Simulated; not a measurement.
# BeF2 (I-43m) as a reference phase

Wanted: BeF2 (I-43m) at rest, in the settings of the defect cells.

Program: an electronic-structure code. Level of theory: plane-wave PAW DFT, PBEsol; relaxation of a reference phase for chemical potentials; PAW set soft_1. Results are calculated unless marked as measured.

## 1. Starting point

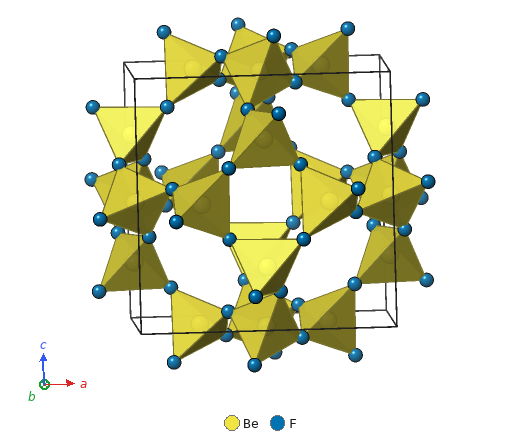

Start, viewed slightly off an axis; beryllium yellow, fluorine blue. This picture shows the conventional cell, with its axes. Some periodic images of atoms are drawn too.

## 2. Reference phase

Lattice and positions are set free, within the symmetry that the program keeps.

The input, pbesol/input.yaml:

```yaml
crystal:
  lattice:
    - [-4.1431054, 4.1431054, 4.1431054]
    - [4.1431054, -4.1431054, 4.1431054]
    - [4.1431054, 4.1431054, -4.1431054]
  atoms:
    - { symbol: Be, position: [0.25, 0.5, 0.75] }
    - { symbol: Be, position: [0.75, 0.25, 0.5] }
    - { symbol: Be, position: [0.5, 0.25, 0.75] }
    - { symbol: Be, position: [0.25, 0.75, 0.5] }
    - { symbol: Be, position: [0.75, 0.5, 0.25] }
    - { symbol: Be, position: [0.5, 0.75, 0.25] }
    - { symbol: F, position: [0.28569236, 0.69769376, 0.69769376] }
    - { symbol: F, position: [1.0, 0.5879986, 0.30230624] }
    - { symbol: F, position: [0.71430764, 0.4120014, 0.4120014] }
    - { symbol: F, position: [0.5879986, 0.30230624, 1.0] }
    - { symbol: F, position: [0.69769376, 0.69769376, 0.28569236] }
    - { symbol: F, position: [0.30230624, 0.5879986, 1.0] }
    - { symbol: F, position: [0.30230624, 1.0, 0.5879986] }
    - { symbol: F, position: [0.5879986, 1.0, 0.30230624] }
    - { symbol: F, position: [0.69769376, 0.28569236, 0.69769376] }
    - { symbol: F, position: [0.4120014, 0.4120014, 0.71430764] }
    - { symbol: F, position: [0.4120014, 0.71430764, 0.4120014] }
    - { symbol: F, position: [1.0, 0.30230624, 0.5879986] }
basis:
  ecutwfc: 420
  xc_grid: 2
hamiltonian:
  xc: pbesol
  pseudopotentials: { kind: paw, paw: { folder: soft_1 }, xc_functional: pbe }
kpoints:
  mp_grid: { grid: [5, 5, 5] }
scf:
  occupations: { method: fermi_dirac, width: 0.01 }
  max_iter: 150
output:
  forces: true
  stress: true
relax:
  f_tol: 0.01
  max_steps: 60
  cell: {}
checkpoint:
  write: "../pbesol.run"
  compress: false
  write_wavefunctions: false
  write_every: 100000
```

Run with:

```console
$ dft run input.yaml --threads 4 --pin off --max-ram 7536MiB --backend cpu --events-out ev --progress --plain --runs-dir out
```

Numbers of over 12 decimals in the logs are rounded to 6 here.

The log of the run:

```text
[... repeated set-up lines and file paths are left out, and long positions are rounded to six places ...]
Engine: dft, aarch64-unknown-linux-gnu
Pseudopotentials: kind: paw
Pseudopotential: Be, paw, valence charge 2, recommended cutoff 420 eV (normal), soft_1/Be.paw
Pseudopotential: F, paw, valence charge 7, recommended cutoff 420 eV (normal), soft_1/F.paw
Functional definition: PBEsol
  exchange = pbesol_x
  correlation = pbesol_c
Crystal: 18 atoms, lattice volume = 284.471 Å³
Basis set: ecut = 420 eV, 5473 PW (Γ), exchange–correlation on 96×96×96 points (8 copies of the dense FFT grid, shifted against one another)
Bands: 66, of which v1, the nominal top of the filled ones, is band 48 counted from 1 (47 counted from 0)
Symmetry: 24 space group operations
Space group: I-43m (ITA 217), of the structure as read, at distance tolerance 6.6e-5 Å
k-points: 10 of 125 (time reversal used)
Non-local potential: Be, projectors of the file, l = 0: 2, l = 1: 2, l = 2: 1
Non-local potential: F, projectors of the file, l = 0: 2, l = 1: 2, l = 2: 1
PAW form: soft (Blöchl's): semilocal exchange-correlation on the pseudo side does not see the compensation charge
PAW frozen core: Be, regenerated for the run's functional, and the local potential with it (the file was generated under x = pbe(κ = 0.804, μ = 0.219515), c = pbe(β = 0.066725))
PAW frozen core: F, regenerated for the run's functional, and the local potential with it (the file was generated under x = pbe(κ = 0.804, μ = 0.219515), c = pbe(β = 0.066725))
PAW one-centre angular grid: Be, 110 points (default); XC on 64 Gauss nodes
PAW one-centre angular grid: F, 110 points (default); XC on 64 Gauss nodes
Initial density: superposition of atomic densities (chi_scale 0.1, normalization cell, long waves kept (reshape's long-wave potential 0.05 eV rms))
Initial wavefunctions: pseudopotential atomic-orbital guess
Functional: x = pbesol(κ = 0.804, μ = 0.123457), c = pbesol(β = 0.046)
SCF iter   1: F=—  HF=-10174.706186 eV  |F-HF|=—  |Δ(HF+E_count)|=         —  Δρ=6.19e-2  dr2=8.59e0  ethr=3.10e-3  ⟨swp⟩=6.6  Hψ=2881  notcnv=0  defer=45
preconditioner: auto → Resta (q_TF=auto, 2.276 Å⁻¹)  ε∞=2.1  [insulator: Δε(μ)=9.588 eV  Ē_g=20.547 eV  σ=0.010 eV  W_gap=1.00  n_scr=54 (ndim 8)  ℏωp=21.6 eV  f_vac=0.330  D(μ)=0.00/eV (n_scr^D=0)  ε∞_Penn≈2.1  vacuum switching on, ρ_ref=3.1e-2 e/Å³]
SCF iter   2: F=—  HF=-10172.461647 eV  |F-HF|=—  |Δ(HF+E_count)|=    2.24e0  Δρ=2.34e-2  dr2=8.28e-1  ethr=3.10e-3  ⟨swp⟩=3.0  Hψ=1329  notcnv=0  defer=126
SCF iter   3: F=—  HF=-10172.386020 eV  |F-HF|=—  |Δ(HF+E_count)|=   7.56e-2  Δρ=1.01e-2  dr2=2.51e-1  ethr=8.62e-4  ⟨swp⟩=3.0  Hψ=843  notcnv=0  defer=126
SCF iter   4: F=—  HF=-10172.389180 eV  |F-HF|=—  |Δ(HF+E_count)|=   3.16e-3  Δρ=9.28e-4  dr2=1.04e-3  ethr=2.61e-4  ⟨swp⟩=3.3  Hψ=921  notcnv=0  defer=126
SCF iter   5: F=—  HF=-10172.391012 eV  |F-HF|=—  |Δ(HF+E_count)|=   1.83e-3  Δρ=1.27e-4  dr2=2.73e-5  ethr=1.09e-6  ⟨swp⟩=2.4  Hψ=1050  notcnv=0  defer=126
SCF iter   6: F=—  HF=-10172.390530 eV  |F-HF|=—  |Δ(HF+E_count)|=   4.82e-4  Δρ=1.71e-5  dr2=3.64e-7  ethr=2.84e-8  ⟨swp⟩=2.0  Hψ=1019  notcnv=0  defer=126
SCF iter   7: F=-10172.390530 eV  HF=-10172.390530 eV  |F-HF|=1.04e-9  |Δ(HF+E_count)|=   4.61e-7  Δρ=2.06e-6  dr2=7.64e-9  ethr=1.04e-10  ⟨swp⟩=4.0  Hψ=2075  notcnv=0
SCF 1 converged in 7 iterations: F = -10172.390530 eV  dr2 = 7.64e-9
  greatest PAW one-centre occupation: 0.925 electrons in one spin orbital (limit 2), on the F atom at site 15 (counted from 0), in its partial waves of l = 0
relax step   1: F+E_penalty+E_count = -10172.39053033 eV  Δ(F+E_penalty+E_count) = +0.000e0 eV  max|allowed force component| = 2.451e-2 eV/Å  Δτ_max = 0.0000 Å  P = +0.600 GPa  Ω = 284.471 Å³  (7 SCF iters, dr2 threshold 1.00e-7 eV, accepted)
[... the SCF cycles and remarks between the steps are left out from here to the last step ...]
relax step   2: F+E_penalty+E_count = -10172.39166008 eV  Δ(F+E_penalty+E_count) = -1.130e-3 eV  max|allowed force component| = 6.258e-3 eV/Å  Δτ_max = 0.0039 Å  P = +0.322 GPa  Ω = 286.065 Å³  energy of the carried Pulay correction = -2.842e-3 eV  (4 SCF iters, dr2 threshold 9.01e-7 eV, accepted)
relax step   3: F+E_penalty+E_count = -10172.38939995 eV  Δ(F+E_penalty+E_count) = +2.260e-3 eV  max|allowed force component| = 1.762e-2 eV/Å  Δτ_max = 0.0108 Å  P = -0.084 GPa  Ω = 289.042 Å³  energy of the carried Pulay correction = -8.106e-3 eV  (5 SCF iters, dr2 threshold 2.60e-7 eV, accepted)
relax step   4: F+E_penalty+E_count = -10172.38773771 eV  Δ(F+E_penalty+E_count) = +1.662e-3 eV  max|allowed force component| = 3.228e-3 eV/Å  Δτ_max = 0.0186 Å  P = +0.009 GPa  Ω = 290.925 Å³  energy of the carried Pulay correction = -1.141e-2 eV  (6 SCF iters, dr2 threshold 1.94e-8 eV, accepted)
relax step   5: F+E_penalty+E_count = -10172.40134928 eV  Δ(F+E_penalty+E_count) = -1.361e-2 eV  max|allowed force component| = 3.374e-3 eV/Å  Δτ_max = 0.0000 Å  P = +0.118 GPa  Ω = 290.925 Å³  stress off target by 1.18e-1 GPa  SCF on the basis re-selected at this cell (its energy is not comparable with the rows above)  (5 SCF iters)
relax step   6: F+E_penalty+E_count = -10172.39843855 eV  Δ(F+E_penalty+E_count) = +2.911e-3 eV  max|allowed force component| = 2.702e-3 eV/Å  Δτ_max = 0.0173 Å  P = +0.022 GPa  Ω = 293.366 Å³  energy of the carried Pulay correction = -4.414e-3 eV  (6 SCF iters, dr2 threshold 3.46e-8 eV, accepted)
relax step   7: F+E_penalty+E_count = -10172.39579602 eV  Δ(F+E_penalty+E_count) = +2.643e-3 eV  max|allowed force component| = 7.826e-4 eV/Å  Δτ_max = 0.0110 Å  P = -0.014 GPa  Ω = 294.893 Å³  energy of the carried Pulay correction = -7.316e-3 eV  (7 SCF iters, accepted)
iter 1 solved again at ethr=1.04e-7 eV; its pass at ethr=3.10e-3 eV (dr2=9.99e-5 eV) is discarded
SCF iter   1: F=—  HF=-10172.403251 eV  |F-HF|=—  |Δ(HF+E_count)|=         —  Δρ=1.10e-4  dr2=4.81e-6  ethr=1.04e-7  ⟨swp⟩=7.1  Hψ=5214  notcnv=0  defer=2
SCF iter   2: F=—  HF=-10172.403220 eV  |F-HF|=—  |Δ(HF+E_count)|=   3.15e-5  Δρ=4.64e-5  dr2=1.16e-6  ethr=5.01e-9  ⟨swp⟩=2.0  Hψ=1263  notcnv=0  defer=10
SCF iter   3: F=—  HF=-10172.403256 eV  |F-HF|=—  |Δ(HF+E_count)|=   3.58e-5  Δρ=1.99e-5  dr2=1.36e-7  ethr=1.21e-9  ⟨swp⟩=2.0  Hψ=1052  notcnv=0  defer=10
SCF iter   4: F=—  HF=-10172.403261 eV  |F-HF|=—  |Δ(HF+E_count)|=   5.55e-6  Δρ=4.36e-7  dr2=3.22e-10  ethr=1.41e-10  ⟨swp⟩=2.0  Hψ=1076  notcnv=0  defer=10
SCF iter   5: F=-10172.403261 eV  HF=-10172.403261 eV  |F-HF|=3.64e-12  |Δ(HF+E_count)|=   1.34e-9  Δρ=7.77e-8  dr2=3.88e-12  ethr=1.00e-12  ⟨swp⟩=4.0  Hψ=1984  notcnv=0
SCF 8 converged in 5 iterations: F = -10172.403261 eV  dr2 = 3.88e-12
relax step   8: F+E_penalty+E_count = -10172.40326123 eV  Δ(F+E_penalty+E_count) = -7.465e-3 eV  max|allowed force component| = 7.752e-4 eV/Å  Δτ_max = 0.0000 Å  P = +0.013 GPa  Ω = 294.893 Å³  stress off target by 1.30e-2 GPa  SCF on the basis re-selected at this cell (its energy is not comparable with the rows above)  (5 SCF iters)
basis re-selected at this cell: Δ(F+E_penalty+E_count) = -7.465e-3 eV, ΔP = +0.027 GPa vs the last step (what re-selecting the basis moved, of the pressure what is left beyond the Pulay correction that the steps carried, after the strain that the cell walked [...]
SCF converged after 5 iterations
Free energy (F): -10172.403261 eV
Harris-Foulkes:  -10172.403261 eV  (|F-HF|=3.64e-12)
Internal energy: -10172.403261 eV  (E = F + TS)
E sigma→0 (E₀):  -10172.403261 eV
Fermi energy:    -0.099595 eV
--- Per-component energies (eV) ---
  E_band       = -1021.279255
  E_kinetic    = 2500.749646
  E_local      = -11919.871116  (includes V_loc(G=0)·N_el)
  E_nonlocal   = 1077.850825
  E_hartree    = 4750.681249
  E_xc         = -1026.972523
  E_vxc        = -1292.549727  (∫ρ·V_xc dr)
  E_paw        = -2723.614087  (= ΣΔE_a)
  E_vpaw       = -888.829922  (= ΣTr[D̂ρ^β])
  E_aug_tail   = 0.008528  (compensation charges beyond the density's cutoff)
  E_ewald      = -2831.802283
  E_core_change = 0.566500  (= ΣΔE_core)
  E_smearing   = -0.000000  (= −TS)
  E_closure    = -0.000000  (closes the sum)
  Σ components = -10172.403261   (vs F -10172.403261, Δ=0.00e0)
--- Forces (eV/Å), atoms counted from 1 ---
  atom   1  Be     0.00000000    -0.00000000     0.00000000
  atom   2  Be    -0.00000000    -0.00000000    -0.00000000
  atom   3  Be    -0.00000000    -0.00000000    -0.00000000
  atom   4  Be    -0.00000000    -0.00000000     0.00000000
  atom   5  Be    -0.00000000    -0.00000000     0.00000000
  atom   6  Be    -0.00000000     0.00000000    -0.00000000
  atom   7  F     -0.00055962     0.00077521     0.00077521
  atom   8  F      0.00055962    -0.00077521     0.00077521
  atom   9  F     -0.00055962    -0.00077521    -0.00077521
  atom  10  F     -0.00077521     0.00077521     0.00055962
  atom  11  F      0.00077521     0.00077521    -0.00055962
  atom  12  F      0.00077521    -0.00077521     0.00055962
  atom  13  F      0.00077521     0.00055962    -0.00077521
  atom  14  F     -0.00077521     0.00055962     0.00077521
  atom  15  F      0.00077521    -0.00055962     0.00077521
  atom  16  F     -0.00077521    -0.00077521    -0.00055962
  atom  17  F     -0.00077521    -0.00055962    -0.00077521
  atom  18  F      0.00055962     0.00077521    -0.00077521
  max |Σ_I F_I| component: 7.59e-19 eV/Å
--- Stress (GPa, compression-positive) ---
        0.012961       0.000000       0.000000
        0.000000       0.012961       0.000000
        0.000000      -0.000000       0.012961
  P = ⅓ Tr σ = 0.0130 GPa (0.130 kbar)
--- Relaxed structure (6 steps of the walk, 6 accepted, 2 SCFs on fresh bases) ---
  F+E_penalty+E_count = -10172.40326123 eV   max|allowed force component| = 7.752e-4 eV/Å   (the final SCF, on the basis selected at the relaxed cell)
  cell:  # Å, volume = 294.8927 Å³
    - [-4.193095, 4.193095, 4.193095]
    - [4.193095, -4.193095, 4.193095]
    - [4.193095, 4.193095, -4.193095]
  atoms:
    - { symbol: Be, position: [0.25, 0.5, 0.75] }
    - { symbol: Be, position: [0.75, 0.25, 0.5] }
    - { symbol: Be, position: [0.5, 0.25, 0.75] }
    - { symbol: Be, position: [0.25, 0.75, 0.5] }
    - { symbol: Be, position: [0.75, 0.5, 0.25] }
    - { symbol: Be, position: [0.5, 0.75, 0.25] }
    - { symbol: F, position: [0.287774, 0.691461, 0.691461] }
    - { symbol: F, position: [1.0, 0.596313, 0.308539] }
    - { symbol: F, position: [0.712226, 0.403687, 0.403687] }
    - { symbol: F, position: [0.596313, 0.308539, 1.0] }
    - { symbol: F, position: [0.691461, 0.691461, 0.287774] }
    - { symbol: F, position: [0.308539, 0.596313, 1.0] }
    - { symbol: F, position: [0.308539, 1.0, 0.596313] }
    - { symbol: F, position: [0.596313, 1.0, 0.308539] }
    - { symbol: F, position: [0.691461, 0.287774, 0.691461] }
    - { symbol: F, position: [0.403687, 0.403687, 0.712226] }
    - { symbol: F, position: [0.403687, 0.712226, 0.403687] }
    - { symbol: F, position: [1.0, 0.308539, 0.596313] }
```

Elapsed: 53 s, on 4 threads of Arm Neoverse N1, shared host; peak memory 0.72 GiB.

Step by step:

| step | energy less that of the first step (eV) | largest force component (eV/Å) | pressure (GPa) | volume (Å³) |
| --- | --- | --- | --- | --- |
| 1 | 0.0000 | 0.0245 | 0.60 | 284.47 |
| 2 | -0.0011 | 0.0063 | 0.32 | 286.07 |
| 3 | 0.0011 | 0.0176 | -0.08 | 289.04 |
| 4 | 0.0028 | 0.0032 | 0.01 | 290.93 |
| 5 | -0.0108 | 0.0034 | 0.12 | 290.93 |
| 6 | -0.0079 | 0.0027 | 0.02 | 293.37 |
| 7 | -0.0053 | 0.0008 | -0.01 | 294.89 |
| 8* | -0.0127 | 0.0008 | 0.01 | 294.89 |

Relaxation steps marked * repeat the geometry before them on a plane-wave basis chosen anew for their cell, so energy and pressure can jump there. The log counts 2 steps on a newly chosen plane-wave basis, not all of them marked here; energy and pressure can jump at such steps.

Forces are held to the 24 operations that the run works with; a distortion that breaks them can't arise in this run.

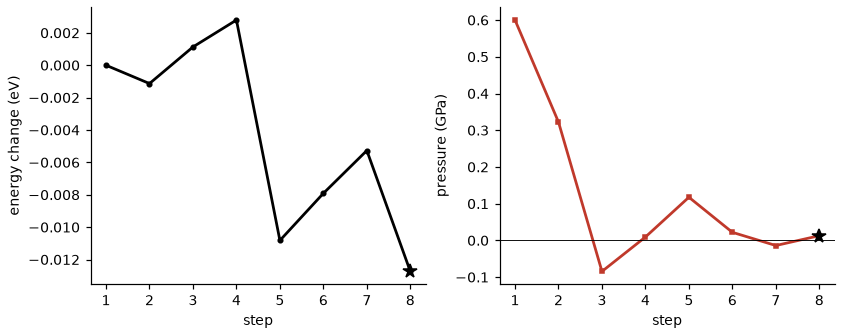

Energy and pressure along the relaxation. Stars mark steps on a basis chosen anew.

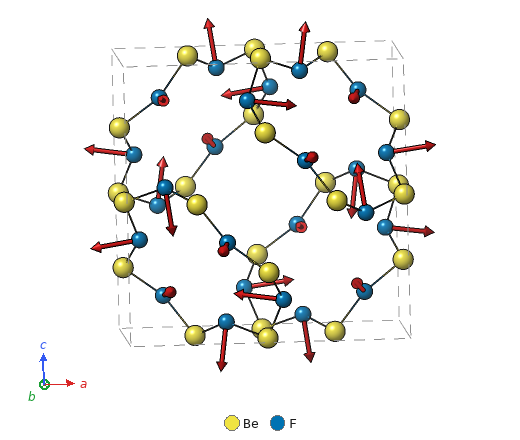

Displacements in the relaxation, exaggerated, measured against the changing cell; the longest in the cell stands for 0.06 Å. Some periodic images of atoms are drawn too.

| conventional cell, symmetrised | before | after | change |
| --- | --- | --- | --- |
| a (Å) | 8.286 | 8.386 | +1.2 % |
| b (Å) | 8.286 | 8.386 | +1.2 % |
| c (Å) | 8.286 | 8.386 | +1.2 % |
| volume (Å³/atom) | 15.80 | 16.38 | +3.7 % |

The atoms that moved most (Å, as changes of fractional coordinates times the final cell):

| atom | dx | dy | dz | length |
| --- | --- | --- | --- | --- |
| F8 | 0.061 | -0.009 | 0.009 | 0.062 |
| F14 | -0.009 | 0.061 | 0.009 | 0.062 |
| F10 | -0.009 | 0.009 | 0.061 | 0.062 |
| F13 | 0.009 | 0.061 | -0.009 | 0.062 |
| F12 | 0.009 | -0.009 | 0.061 | 0.062 |
| F18 | 0.061 | 0.009 | -0.009 | 0.062 |
| F9 | -0.061 | -0.009 | -0.009 | 0.062 |
| F16 | -0.009 | -0.009 | -0.061 | 0.062 |

The relaxed structure:

```xyz
18
Lattice="-4.1931 4.1931 4.1931 4.1931 -4.1931 4.1931 4.1931 4.1931 -4.1931" Properties=species:S:1:pos:R:3 pbc="T T T"
Be    4.1931    2.0965    0.0000
Be    0.0000    4.1931    2.0965
Be    2.0965    4.1931    0.0000
Be    4.1931    0.0000    2.0965
Be    0.0000    2.0965    4.1931
Be    2.0965    0.0000    4.1931
F     4.5921    1.2067    1.2067
F    -0.3990    2.9864    5.3998
F     0.3990    2.9864    2.9864
F     2.9864    5.3998   -0.3990
F     1.2067    1.2067    4.5921
F     5.3998    2.9864   -0.3990
F     5.3998   -0.3990    2.9864
F     2.9864   -0.3990    5.3998
F     1.2067    4.5921    1.2067
F     2.9864    2.9864    0.3990
F     2.9864    0.3990    2.9864
F    -0.3990    5.3998    2.9864
```

This step gave:

```yaml
energy_per_atom_on_the_program_s_zero: -565.1335 eV
```

The relaxation ends with a largest force component of 7.7e-4 eV/Å and a pressure of 0.01 GPa.

## 3. What came out

```
formation energy from Be (hcp) and F (F2 molecule) : -3.249 eV/atom
volume per atom, start and end                     : 15.80 and 16.38 Å³
cell vectors at the end, lengths                   : 7.263, 7.263, 7.263 Å
```

In words: The cell grew by 3.7 % in volume. First to last step the energy falls by 0.013 eV, across changes of basis; the largest move, 0.06 Å, is that of F8 and 11 other atoms alike. The energy per atom is on the program's own zero and has a meaning only in differences between runs alike.

[Logs are printed without paths, hosts, clocks, repeated set-up lines and the standing remarks that a program may print on its own settings, such as how far it seeks lower states.]

[Elemental Th, Pa, Ac and Ra were run at their measured lattice, without relaxation.]

[Hosts, paths, dates, database ids (printed as entryN), source tags and the programs' standing remarks are cut or masked in the printed files.]
